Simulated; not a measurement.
**Run report: GaN, single-point calculation**

The run: single-point calculation of GaN (P6₃mc, 4 atoms in the cell). Method and program: DFT r2SCAN, scalar-relativistic, plane waves, PAW, no spin polarisation.

The structure derives from a Materials Project entry. It belongs to a series of runs on one base structure; here: band edges sought over the zone. Figures and captions count atoms from 1; the log counts them from 0 in places.

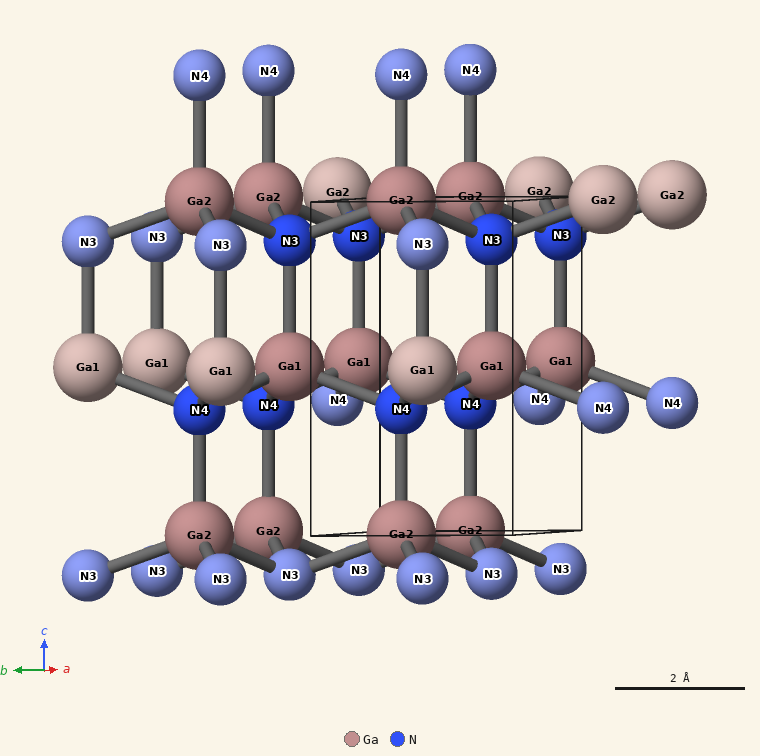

*The structure as given in the input (ball-and-stick view of the cell of the calculation, repeated 2 × 2 × 1, seen at an oblique angle; neighbours outside the cell are drawn fainter; atoms are numbered from 1 in the order of the input).*

Near neighbours in the crystal (not all of them lie inside the picture): Ga has 4 N at 1.95 Å; N has 4 Ga at 1.95 Å.

**Input file**
```yaml
crystal:
  lattice:
    - [3.183096903, 0.0, 0.0]
    - [-1.5915484515, 2.7566427807, 0.0]
    - [0.0, 0.0, 5.1835829206]
  atoms:
    - { symbol: Ga, position: [0.6666666667, 0.3333333333, 0.4991072756] }
    - { symbol: Ga, position: [0.3333333333, 0.6666666667, 0.9991072756] }
    - { symbol: "N", position: [0.6666666667, 0.3333333333, 0.8758927244] }
    - { symbol: "N", position: [0.3333333333, 0.6666666667, 0.3758927244] }
basis:
  ecutwfc: 500
  xc_grid: 3
kpoints:
  mp_grid: { grid: [12, 12, 6] }
  band_path: { path: [VBM, CBM], npoints: 2 }
hamiltonian:
  xc: r2scan
scf:
  occupations: { method: gaussian, width: 0.01 }
output:
  forces: true
  stress: true
  eigenvalues: true
```

Hardware: 8 threads of Intel Xeon @ 2.50GHz (Skylake/Cascade Lake), 189 GiB of memory available, shared host.

Launch command:
```bash
dft run input.yaml --threads 8 --pin off --max-ram 20480MiB --backend cpu --events-out ev --progress --plain --runs-dir out
```

**Log**
```
Engine: dft, x86_64-unknown-linux-gnu
Pseudopotentials: kind: paw
Pseudopotential: Ga, paw, valence charge 13, recommended cutoff 500 eV (meta_gga), Ga.paw
Pseudopotential: N, paw, valence charge 5, recommended cutoff 500 eV (meta_gga), N.paw
Functional definition: r2SCAN
  parameter k0 = 0.174
  parameter k1 = 0.065
  parameter a1 = 4.9479
  exchange = r2scan_x(k0 = k0, k1 = k1, a1 = a1)
  correlation = r2scan_c
Crystal: 4 atoms, lattice volume = 45.484 Å³
Basis set: ecut = 500 eV, 1129 PW (Γ), exchange–correlation on 72×72×120 points (27 copies of the dense FFT grid, shifted against one another)
Bands: 22, of which v1, the nominal top of the filled ones, is band 18 counted from 1 (17 counted from 0)
Symmetry: 12 space group operations
Space group: P63mc (ITA 186), of the structure as read, at distance tolerance 3.6e-5 Å
k-points: 76 of 864 (time reversal used)
Non-local potential: Ga, projectors of the file, l = 0: 2, l = 1: 2, l = 2: 3, l = 3: 1
Non-local potential: N, projectors of the file, l = 0: 2, l = 1: 2, l = 2: 1
PAW form: soft (Blöchl's): semilocal exchange-correlation on the pseudo side does not see the compensation charge
PAW frozen core: Ga, regenerated for the run's functional (the file was generated under x = pbe(κ = 0.804, μ = 0.2195149727645171), c = pbe(β = 0.06672455060314922))
PAW frozen core: N, regenerated for the run's functional (the file was generated under x = pbe(κ = 0.804, μ = 0.2195149727645171), c = pbe(β = 0.06672455060314922))
PAW one-centre angular grid: Ga, 590 points (default); XC on 160 Gauss nodes
PAW one-centre angular grid: N, 302 points (default); XC on 160 Gauss nodes
Initial density: superposition of atomic densities (neutral atoms: chi_scale 0, normalization atom), corrected by the library's trained network
Initial wavefunctions: pseudopotential atomic-orbital guess
Functional: x = r2scan, c = r2scan; τ floored in thin density (d = 2e-4 eV/Å³)
SCF iter   1: F=—  HF=-8352.711677 eV  |F-HF|=—  |Δ(HF+E_count)|=         —  Δρ=1.25e-2  dr2=2.67e-2  dr2_τ=1.92e-1  ethr=1.77e-3  ⟨swp⟩=5.5  Hψ=7053  notcnv=0
preconditioner: auto → Resta (q_TF=auto, 2.624 Å⁻¹)  ε∞=4.5  [insulator: Δε(μ)=2.312 eV  Ē_g=17.649 eV  σ=0.010 eV  W_gap=1.00  n_scr=22 (ndim 8)  ℏωp=33.0 eV  f_vac=0.008  D(μ)=0.00/eV (n_scr^D=0)  ε∞_Penn≈4.5]
SCF iter   2: F=—  HF=-8352.775008 eV  |F-HF|=—  |Δ(HF+E_count)|=   6.33e-2  Δρ=5.86e-3  dr2=9.48e-3  dr2_τ=3.15e-4  ethr=7.41e-5  ⟨swp⟩=2.9  Hψ=4180  notcnv=0
SCF iter   3: F=—  HF=-8352.774473 eV  |F-HF|=—  |Δ(HF+E_count)|=   5.35e-4  Δρ=3.70e-3  dr2=2.66e-3  dr2_τ=8.78e-5  ethr=2.63e-5  ⟨swp⟩=3.0  Hψ=3204  notcnv=0
SCF iter   4: F=—  HF=-8352.774488 eV  |F-HF|=—  |Δ(HF+E_count)|=   1.54e-5  Δρ=2.98e-4  dr2=2.15e-5  dr2_τ=7.99e-6  ethr=7.39e-6  ⟨swp⟩=3.0  Hψ=3237  notcnv=0
SCF iter   5: F=—  HF=-8352.774515 eV  |F-HF|=—  |Δ(HF+E_count)|=   2.66e-5  Δρ=1.29e-4  dr2=3.95e-6  dr2_τ=4.26e-7  ethr=5.96e-8  ⟨swp⟩=2.0  Hψ=2882  notcnv=0
SCF iter   6: F=—  HF=-8352.774519 eV  |F-HF|=—  |Δ(HF+E_count)|=   4.36e-6  Δρ=3.49e-5  dr2=5.84e-7  dr2_τ=2.66e-8  ethr=1.10e-8  ⟨swp⟩=2.7  Hψ=3040  notcnv=0
SCF iter   7: F=—  HF=-8352.774519 eV  |F-HF|=—  |Δ(HF+E_count)|=   6.60e-9  Δρ=1.76e-5  dr2=1.39e-7  dr2_τ=8.64e-9  ethr=2.78e-10  ⟨swp⟩=6.0  Hψ=7868  notcnv=0
SCF iter   8: F=-8352.774519 eV  HF=-8352.774519 eV  |F-HF|=1.60e-8  |Δ(HF+E_count)|=   2.26e-8  Δρ=7.85e-6  dr2=2.77e-8  dr2_τ=4.68e-10  ethr=2.78e-10  ⟨swp⟩=4.0  Hψ=5158  notcnv=0
SCF 1 converged in 8 iterations: F = -8352.774519 eV  dr2 = 2.77e-8
  greatest PAW one-centre occupation: 0.995 electrons in one spin orbital (limit 2), on the Ga atom at site 1 (counted from 0), in its partial waves of l = 2
```

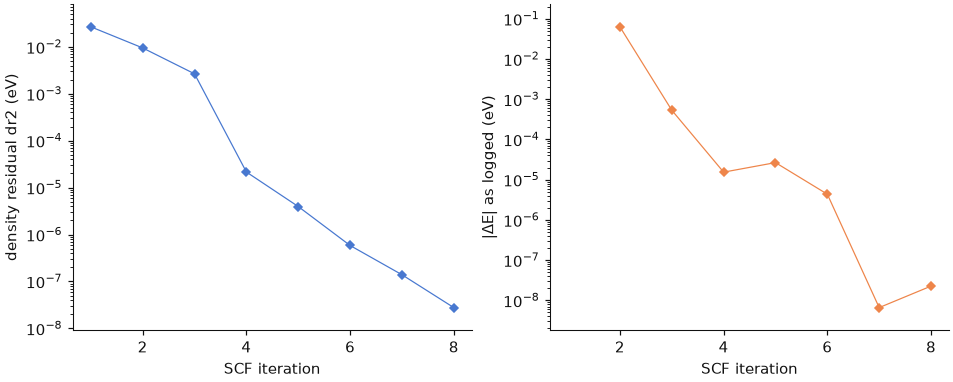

*Convergence of the self-consistent field: density residual dr2 and size of the energy change against the SCF iteration.*

The residual falls at every step.

```
NSCF: frozen V_eff on 28 k-points
NSCF: frozen V_eff on 28 k-points
NSCF: frozen V_eff on 22 k-points
NSCF: frozen V_eff on 3 k-points
NSCF: frozen V_eff on 3 k-points
NSCF: frozen V_eff on 3 k-points
NSCF: frozen V_eff on 3 k-points
NSCF: frozen V_eff on 3 k-points
NSCF: frozen V_eff on 3 k-points
SCF converged after 8 iterations
Free energy (F): -8352.774519 eV
Harris-Foulkes:  -8352.774519 eV  (|F-HF|=1.60e-8)
Internal energy: -8352.774519 eV  (E = F + TS)
E sigma→0 (E₀):  -8352.774519 eV
Fermi energy:    10.662212 eV
--- Per-component energies (eV) ---
  E_band       = -29.649386
  E_kinetic    = 494.366261
  E_local      = -3904.017173  (includes V_loc(G=0)·N_el)
  E_nonlocal   = 952.977083
  E_hartree    = 1801.760438
  E_xc         = -243.548996
  E_vxc        = -287.265164  (∫ρ·V_xc dr)
  E_paw        = -4274.771183  (= ΣΔE_a)
  E_vpaw       = -904.915842  (= ΣTr[D̂ρ^β])
  E_aug_tail   = -0.000045  (compensation charges beyond the density's cutoff)
  E_vtau       = 15.681742  (kinetic-family band-sum trace: ∫τ·v_τ [+ j·A + Jᵃ·Aᵃ] dr)
  E_ewald      = -3178.175633
  E_core_change = -1.365269  (= ΣΔE_core)
  E_smearing   = -0.000000  (= −TS)
  E_closure    = 0.000000  (closes the sum)
  Σ components = -8352.774519   (vs F -8352.774519, Δ=0.00e0)
--- Forces (eV/Å), atoms counted from 1 ---
  atom   1  Ga    -0.00000000     0.00000000     0.00052697
  atom   2  Ga     0.00000000    -0.00000000     0.00052697
  atom   3  N      0.00000000     0.00000000    -0.00049698
  atom   4  N      0.00000000    -0.00000000    -0.00049698
  max |Σ_I F_I| component: 6.00e-5 eV/Å
--- Stress (GPa, compression-positive) ---
        0.004836       0.000000       0.000000
        0.000000       0.004836       0.000000
        0.000000       0.000000       0.002911
  P = ⅓ Tr σ = 0.0042 GPa (0.042 kbar)
--- Band table (eV; the first three rows and the last of 76) ---
  k-point 0: bands = ["-7.3241", "-6.3457", "-4.4041", "-4.3888", "-4.3888", "-4.3215", "-4.3215", "-4.1091", "-4.1091", "-4.0118", "-4.0118", "-2.8747", "2.2942", "8.4193", "8.4193", "9.4508", "9.4867", "9.4867", "11.8377", "14.3213", "19.4577", "20.0866"]
  k-point 1: bands = ["-7.2436", "-6.3861", "-4.3868", "-4.3868", "-4.3799", "-4.3284", "-4.3284", "-4.1003", "-4.1003", "-4.0162", "-4.0162", "-3.1340", "2.7953", "8.4876", "8.4876", "8.6497", "9.4120", "9.4120", "12.5119", "14.3746", "19.2505", "20.1158"]
  k-point 2: bands = ["-7.0275", "-6.5195", "-4.3792", "-4.3792", "-4.3454", "-4.3454", "-4.2843", "-4.0782", "-4.0782", "-4.0299", "-4.0299", "-3.6406", "4.0166", "7.1703", "8.6764", "8.6764", "9.2102", "9.2102", "13.5546", "14.4524", "18.8231", "19.2556"]
  k-point 75: bands = ["-6.1572", "-6.1572", "-4.2539", "-4.2539", "-4.2386", "-4.2386", "-4.0887", "-4.0887", "-4.0701", "-4.0701", "-2.4635", "-2.4635", "3.2352", "3.2352", "5.1879", "5.1879", "7.9619", "7.9619", "16.5193", "16.5193", "17.3676", "17.3676"]
```

**Summary**

| quantity | value |
| --- | --- |
| outcome | converged |
| space group (tolerance 0.01 Å) | P6₃mc (186) |
| electrons treated | 36 |
| free energy | −8352.7745 eV |
| Fermi energy | 10.662 eV |
| gap on the k-point mesh | 2.35 eV |
| gap on the band path | 2.35 eV |
| pressure | 0.00 GPa |
| largest force (length of the vector) | 0.001 eV/Å |
| wall time | 8.1 s (CPU time 48 s) |
| peak memory | 0.56 GiB |
